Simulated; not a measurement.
## Ti2C (charge −0.25): single-point calculation

Ti2C (3 atoms in the cell, total charge −0.25), computed with DFT PBE, scalar-relativistic, plane waves, PAW, no spin polarisation.

The structure derives from a Materials Project entry. Figures and captions count atoms from 1; the log counts them from 0 in places.

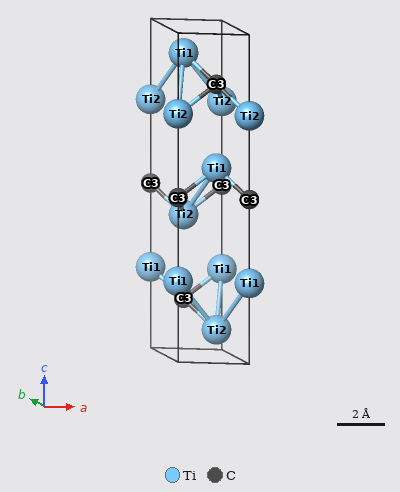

**Figure 1.** The structure as given in the input (ball-and-stick view of the cell 3 times as large as that of the calculation, set on its symmetry axes, seen slightly off an axis; atoms are numbered from 1 in the order of the input).

Input:
```yaml
crystal:
  lattice:
    - [1.540698181, 0.8895225095, 4.8137698526]
    - [-1.540698181, 0.8895225095, 4.8137698526]
    - [0.0, -1.779045019, 4.8137698526]
  atoms:
    - { symbol: Ti, position: [0.24549783, 0.24549783, 0.24549783] }
    - { symbol: Ti, position: [0.75450217, 0.75450217, 0.75450217] }
    - { symbol: C, position: [0.5, 0.5, 0.5] }
total_charge: -0.25
basis:
  ecutwfc: 420
  fft_grid_basis: typed
kpoints:
  mp_grid: { grid: [12, 12, 12] }
hamiltonian:
  xc: pbe
scf:
  occupations: { method: gaussian, width: 0.05 }
output:
  forces: true
  stress: true
  eigenvalues: true
  bader: true
  write_density: true
  volumetric_format: npy
```

Run as:
```bash
dft run input.yaml --threads 1 --pin off --max-ram 2560MiB --backend cpu --events-out ev --progress --plain --runs-dir out
```

What the program printed:
```
Engine: dft, x86_64-unknown-linux-gnu
Pseudopotentials: kind: paw
Pseudopotential: Ti, paw, valence charge 12, recommended cutoff 420 eV (normal), Ti.paw
Pseudopotential: C, paw, valence charge 4, recommended cutoff 420 eV (normal), C.paw
Functional definition: PBE
  parameter kappa = 0.804
  parameter beta = 0.06672455060314922
  exchange = pbe_x(kappa = kappa, mu = beta*pi^2/3)
  correlation = pbe_c(beta = beta)
Crystal: 3 atoms, lattice volume = 39.583 Å³
Basis set: ecut = 420 eV, 785 PW (Γ), exchange–correlation on 72×72×72 points (8 copies of the dense FFT grid, shifted against one another)
Bands: 19, of which v1, the nominal top of the filled ones, is band 14 counted from 1 (13 counted from 0)
Symmetry: 12 space group operations
Space group: R-3m (ITA 166), of the structure as read, at distance tolerance 3.4e-5 Å
k-points: 189 of 1728
Non-local potential: Ti, projectors of the file, l = 0: 3, l = 1: 2, l = 2: 3, l = 3: 1
Non-local potential: C, projectors of the file, l = 0: 2, l = 1: 2, l = 2: 1
PAW form: soft (Blöchl's): semilocal exchange-correlation on the pseudo side does not see the compensation charge
PAW one-centre angular grid: Ti, 590 points (default); XC on 64 Gauss nodes
PAW one-centre angular grid: C, 110 points (default); XC on 64 Gauss nodes
Initial density: superposition of atomic densities (neutral atoms scaled as one to the charged cell's electrons: chi_scale 0, normalization atom), corrected by the library's trained network
Initial wavefunctions: pseudopotential atomic-orbital guess
Functional: x = pbe(κ = 0.804, μ = 0.2195149727645171), c = pbe(β = 0.06672455060314922)
SCF iter   1: F=—  HF=-5248.969907 eV  |F-HF|=—  |Δ(HF+E_count)|=         —  Δρ=2.64e-2  dr2=2.69e-1  ethr=1.77e-3  ⟨swp⟩=4.2  Hψ=13738  notcnv=0
preconditioner: auto → Kerker (q_TF=auto, 2.579 Å⁻¹)  [metal: Δε(μ)=0.010 eV  Ē_g=5.888 eV  σ=0.050 eV  W_gap=0.11  n_scr=14 (ndim 8)  ℏωp=20.7 eV  f_vac=0.000  D(μ)=2.52/eV (n_scr^D=28)]
SCF iter   2: F=—  HF=-5248.897982 eV  |F-HF|=—  |Δ(HF+E_count)|=   7.19e-2  Δρ=8.08e-3  dr2=3.13e-2  ethr=9.53e-4  ⟨swp⟩=2.5  Hψ=6958  notcnv=0  defer=111
SCF iter   3: F=—  HF=-5248.892549 eV  |F-HF|=—  |Δ(HF+E_count)|=   5.43e-3  Δρ=2.26e-3  dr2=3.91e-3  ethr=1.11e-4  ⟨swp⟩=2.1  Hψ=5191  notcnv=0  defer=111
SCF iter   4: F=—  HF=-5248.892579 eV  |F-HF|=—  |Δ(HF+E_count)|=   3.03e-5  Δρ=4.61e-4  dr2=1.29e-4  ethr=1.38e-5  ⟨swp⟩=2.0  Hψ=5383  notcnv=0  defer=111
SCF iter   5: F=—  HF=-5248.892551 eV  |F-HF|=—  |Δ(HF+E_count)|=   2.79e-5  Δρ=8.32e-5  dr2=4.82e-6  ethr=4.58e-7  ⟨swp⟩=2.0  Hψ=4479  notcnv=0  defer=111
SCF iter   6: F=—  HF=-5248.892562 eV  |F-HF|=—  |Δ(HF+E_count)|=   1.09e-5  Δρ=2.76e-5  dr2=3.19e-7  ethr=1.71e-8  ⟨swp⟩=2.0  Hψ=4466  notcnv=0  defer=111
SCF iter   7: F=-5248.892562 eV  HF=-5248.892562 eV  |F-HF|=2.79e-9  |Δ(HF+E_count)|=   6.22e-8  Δρ=6.62e-6  dr2=1.41e-8  ethr=3.54e-10  ⟨swp⟩=6.6  Hψ=13484  notcnv=0
SCF 1 converged in 7 iterations: F = -5248.892562 eV  dr2 = 1.41e-8
  greatest PAW one-centre occupation: 0.999 electrons in one spin orbital (limit 2), on the Ti atom at site 1 (counted from 0), in its partial waves of l = 0
SCF converged after 7 iterations
Free energy (F): -5248.892562 eV
Harris-Foulkes:  -5248.892562 eV  (|F-HF|=2.79e-9)
Internal energy: -5248.889159 eV  (E = F + TS)
E sigma→0 (E₀):  -5248.890860 eV
Entropy (-TS):   -0.003403 eV (-1.134 meV/atom)
Fermi energy:    13.411915 eV
--- Per-component energies (eV) ---
  E_band       = -290.186347
  E_kinetic    = 640.101501
  E_local      = -1770.049861  (includes V_loc(G=0)·N_el)
  E_nonlocal   = 41.381139
  E_hartree    = 727.677619
  E_xc         = -247.365604
  E_vxc        = -309.298231  (∫ρ·V_xc dr)
  E_paw        = -2193.993638  (= ΣΔE_a)
  E_vpaw       = -347.676317  (= ΣTr[D̂ρ^β])
  E_aug_tail   = 0.000274  (compensation charges beyond the density's cutoff)
  E_ewald      = -2446.640590
  E_smearing   = -0.003403  (= −TS)
  E_closure    = -0.000000  (closes the sum)
  E_deformation_potential = -5.718799  (in the stress; not in F)
  Σ components = -5248.892562   (vs F -5248.892562, Δ=0.00e0)
--- Forces (eV/Å), atoms counted from 1 ---
  atom   1  Ti     0.00000000    -0.00000000    -0.05424253
  atom   2  Ti     0.00000000     0.00000000     0.05424253
  atom   3  C      0.00000000     0.00000000    -0.00000000
  max |Σ_I F_I| component: 2.63e-31 eV/Å
--- Stress (GPa, compression-positive) ---
       -6.766074      -0.000000       0.000000
       -0.000000      -6.766074      -0.000000
        0.000000      -0.000000      -7.400912
  P = ⅓ Tr σ = -6.9777 GPa (-69.777 kbar)
--- Band table (eV; the first three rows and the last of 189) ---
  k-point 0: bands = ["-43.3234", "-43.2213", "-19.9115", "-19.4043", "-19.4043", "-19.3404", "-19.3274", "-19.3274", "1.8410", "8.3923", "10.7127", "10.7127", "11.1573", "13.8064", "13.8064", "14.3362", "15.2732", "15.2732", "16.3457"]
  k-point 1: bands = ["-43.3187", "-43.2201", "-19.8995", "-19.4282", "-19.4097", "-19.3510", "-19.3447", "-19.3326", "1.9385", "8.5193", "10.2759", "10.7371", "11.4995", "13.6847", "13.8810", "14.3828", "15.0042", "15.2905", "16.3309"]
  k-point 2: bands = ["-43.3057", "-43.2170", "-19.8654", "-19.4913", "-19.4245", "-19.4138", "-19.3605", "-19.3467", "2.2056", "8.8725", "9.7197", "10.7898", "11.7502", "13.3537", "14.0938", "14.4086", "14.6065", "15.3903", "16.2784"]
  k-point 188: bands = ["-43.2953", "-43.2498", "-19.7345", "-19.5274", "-19.3805", "-19.3805", "-19.3516", "-19.3516", "2.1038", "7.5656", "10.8630", "10.8630", "12.3732", "13.4513", "14.1756", "14.1756", "15.1001", "15.1001", "15.4233"]
--- Bader charges: 3 sites ---
  site symbol  charge [e]  shift [e]
     0     Ti      0.9489     0.0001
     1     Ti      0.9489     0.0001
     2      C     -2.1478     0.0003
  estimated error of the sums over rays = 6.0e-4 e
```

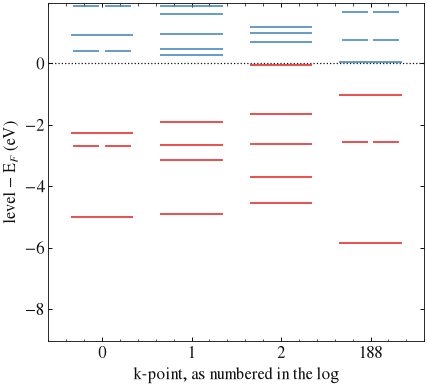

**Figure 2.** Kohn–Sham levels near the Fermi level (dotted) at the few k-points that the log prints; levels within 0.02 eV of each other stand side by side. The system is metallic on the full mesh.

Key numbers:

```tsv
quantity	value
outcome	converged
space group (tolerance 0.01 Å)	R-3m (166)
electrons treated	28.250
free energy	−5248.8926 eV
Fermi energy	13.412 eV
gap on the k-point mesh	none (metallic)
pressure	−6.98 GPa
largest force (length of the vector)	0.054 eV/Å
hardware	1 thread of Intel Xeon (Granite Rapids), 64 GiB of memory available, shared host
wall time	22 s
peak memory	0.46 GiB
```
